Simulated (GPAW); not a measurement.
# The band structure of YOF

YOF in the tetragonal space group P4/nmm; a = 3.832 Å and c = 5.447 Å. The plot shows bands computed with LDA in GPAW (a plane-wave cutoff of 600 eV). Dots are the computed points. Zero is the top of the valence band.

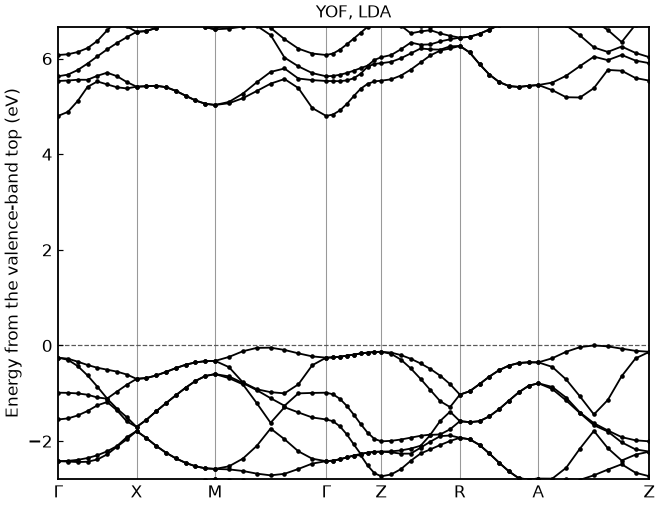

## Questions

1. Where on the path is the highest filled state?
2. Where does the lowest empty state lie?
3. Is the gap on this path direct, and how large is it?

## Answers

1. Between Z and A (about 50 % of the way from Z).
2. At Γ.
3. Indirect, 4.80 eV; the smallest vertical gap is 5.05 eV.

LDA as a rule gives too small a gap, so the measured one is probably larger. The run says nothing on whether this crystal structure is the stable one.

Wall times in the study that this comes from, which may hold more runs than are used here (GPAW, LDA, YOF, 6 atoms, cutoff 600 eV), all on 4 MPI ranks of Arm Neoverse V1, shared host:

| run | k-mesh | wall time |
| --- | --- | --- |
| SCF | 6×6×4 | 21 s |
| bands | – | 39 s |

Each time is that of one step. Some steps read the files of earlier runs, which need not all be listed here.
